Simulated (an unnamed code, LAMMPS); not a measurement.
## Glassy 50SiO2-17Al2O3-17Na2O-17SrO (mol %) (114 atoms): a reference run and its variants

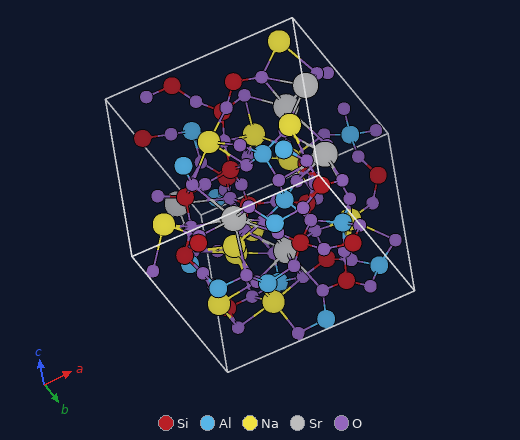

The cell (silicon red, aluminium blue, sodium yellow, strontium light grey, oxygen purple). Bonds to atoms that aren't drawn are left out. Some periodic images of atoms are drawn too.

Density of this cell: 2.98 g/cm³. The cell holds 114 atoms: 18 Si, 12 Al, 12 Na, 6 Sr and 66 O. Its edges and angles: a = 11.438 Å, b = 11.438 Å, c = 11.438 Å, α = 90.0°, β = 90.0°, γ = 90.0°. 114 atoms (18 Si, 12 Al, 12 Na, 6 Sr, 66 O) placed at random at 2.9 g/cm³, melted at 4000 K for 10 ps at fixed volume with the Morse and Coulomb pair potential with partial charges (Pedone, Malavasi, Menziani, Cormack and Segre, J. Phys. Chem. B 110, 11780 (2006)). Quenched from 4000 K to 300 K at 50 K/ps and fixed volume, held 10 ps at zero pressure, then minimised at fixed cell.

Geometry: as in the input.

Reference run: Kohn-Sham DFT, PBE, PAW (set soft_2), plane waves (unnamed code), cutoff 420 eV, Γ point, fermi-dirac smearing of 0.025 eV.

| Quantity | Value |
| --- | --- |
| r.m.s. force component | 0.8243 eV/Å |
| pressure | 6.743 GPa |
| gap (highest filled to lowest empty level) | 2.923 eV |
| SCF cycles | 9 |
| time | 54 s on 4 threads of Arm Neoverse N1, shared host |

Q: Estimate how much each variant changes the results, and its time and memory.
- cutoff 300 eV
- support functions medium
- JTH PAW set (1440 eV)
- r2SCAN+rVV10 (500 eV)
- basis.precision = "f64" and scf.eigensolver.kind = "davidson"

Differences are against the plane-wave reference (Kohn-Sham DFT, PBE, PAW (set soft_2), plane waves), whose r.m.s. force component is 0.824 eV/Å. Energies are set beside the reference only for runs with its functional, potentials and electron count. The program adds a Pulay correction for the finite basis to its stress, so pressure follows the cutoff otherwise than in a code without one. Times are for 4 threads of Arm Neoverse N1, shared host. The reference's time includes ELF and grids, which some other runs skip.

| run | Δ force, r.m.s. (meV/Å) | share of r.m.s. force (%) | Δ energy (meV/atom) | Δ pressure (GPa) | Δ gap (eV) | cycles | time | host memory (GiB) |
| --- | --- | --- | --- | --- | --- | --- | --- | --- |
| reference | - | - | - | - | - | 9 | 54 s | 2.2 |
| cutoff 300 eV | 25.4 | 3.09 | 277 | 0.0855 | -0.03 | 10 | 35 s | 1.5 |
| support functions medium | 0.56 | 0.0679 | -4.39 | 0.0045 | 1.0e-4 | 15 | 6.6 min | 4.5 |
| JTH PAW set (1440 eV) | 94.5 | 11.5 | - | -0.494 | -0.0124 | 14 | 8 min | 14 |
| r2SCAN+rVV10 (500 eV) | 114 | 13.9 | - | -5.07 | 0.364 | 9 | 4.3 min | 5.5 |
| basis.precision = "f64" and scf.eigensolver.kind = "davidson" | 0.012 | 0.0015 | 0 | 0 | 1.0e-4 | 9 | 1.9 min | 2.3 |

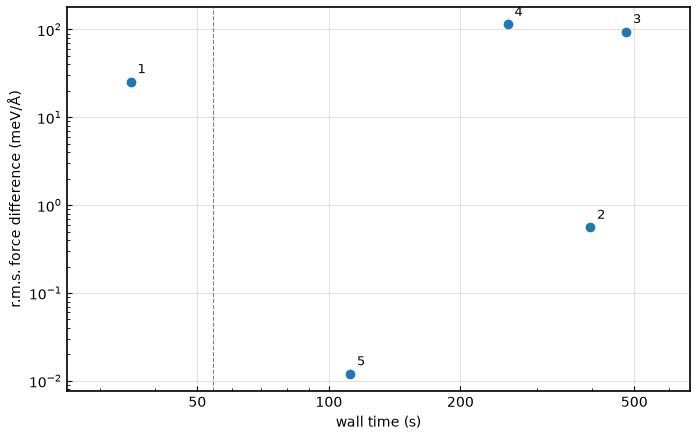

Force difference from the reference against wall time; the dashed line marks the reference's time. Points: 1 cutoff 300 eV; 2 support functions medium; 3 JTH PAW set (1440 eV); 4 r2SCAN+rVV10 (500 eV); 5 basis.precision = "f64" and scf.eigensolver.kind = "davidson".

Among the changes of functional, dispersion, potentials or spin set against this reference, r2SCAN+rVV10 (500 eV) moves the forces most, by 114 meV/Å r.m.s. (14 %). Among numerical settings the force difference runs from 0.012 meV/Å (basis.precision = "f64" and scf.eigensolver.kind = "davidson") to 25 meV/Å (cutoff 300 eV). At 114 atoms the run with support functions medium takes roughly 7.3 times the time of plane waves (whose run also made extra analyses, so the like-for-like ratio is larger), in 15 SCF cycles against 9. In energy the support functions at preset levels lie below plane waves at 420 eV. Their grid holds more waves than that cutoff, so part of the difference is likely the reference's own basis error. 

[Hosts, paths, dates, database ids (printed as entryN), source tags and the programs' standing remarks are cut or masked in the printed files.]
